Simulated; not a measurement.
# Phonons of HfOs under compression and expansion

HfOs (space group Pm3̄m, No. 221), a = 3.225 Å. Phonons computed with PBEsol in the unnamed code at this volume V and at 0.97 and 1.03 V.

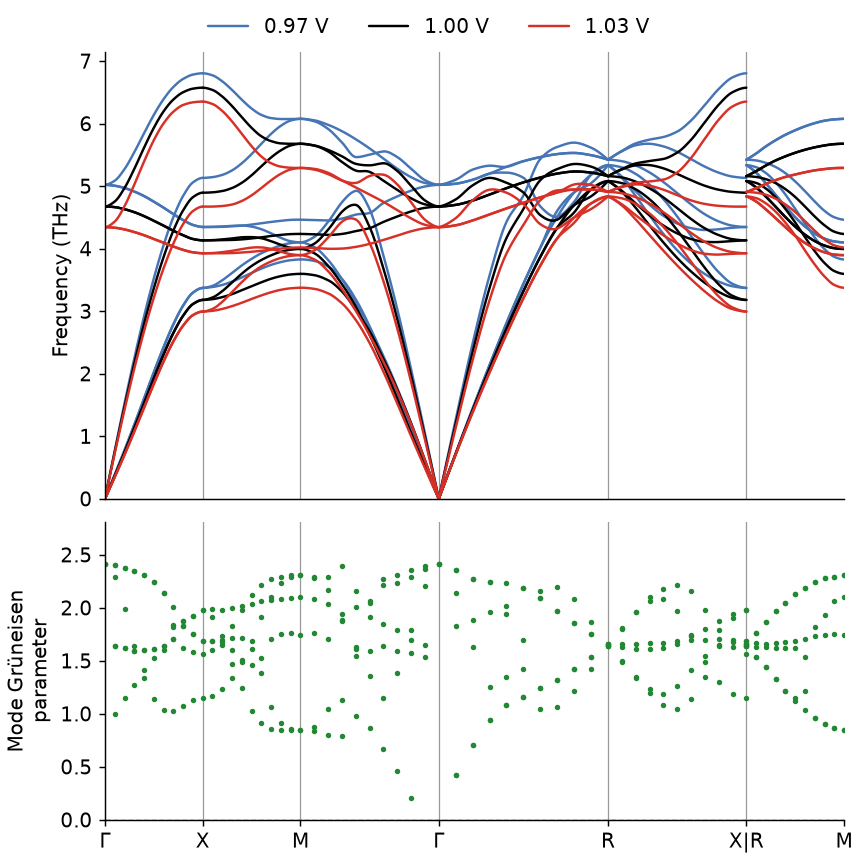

From 97 to 103 % of the volume the highest frequency goes from 6.81 THz to 6.35 THz. Every branch softens as the crystal expands. The lower panel gives the mode Grüneisen parameters, −d ln ω / d ln V, one dot for each branch and wavevector. Their median on this path is 1.69.

Wall times in the study that this comes from, which may hold more runs than are used here (unnamed code, PBEsol, HfOs, 2 atoms, cutoff 420 eV), all on 4 threads of Arm Neoverse V1, shared host:

| run | k-mesh | q-mesh | runs | wall time |
| --- | --- | --- | --- | --- |
| SCF | 6×6×6 | – | 1 | 1.1 s |
| cell relaxation | 14×14×14 | – | 1 | 9.4 s |
| cell relaxation | 16×16×16 | – | 1 | 9.2 s |
| DFPT phonons | 16×16×16 | – | 1 | 28 s |
| DFPT phonons | 16×16×16 | 4×4×4 | 3 | 15 to 16 min each |
| SCF | 16×16×16 | – | 2 | 3 to 3.1 s each |
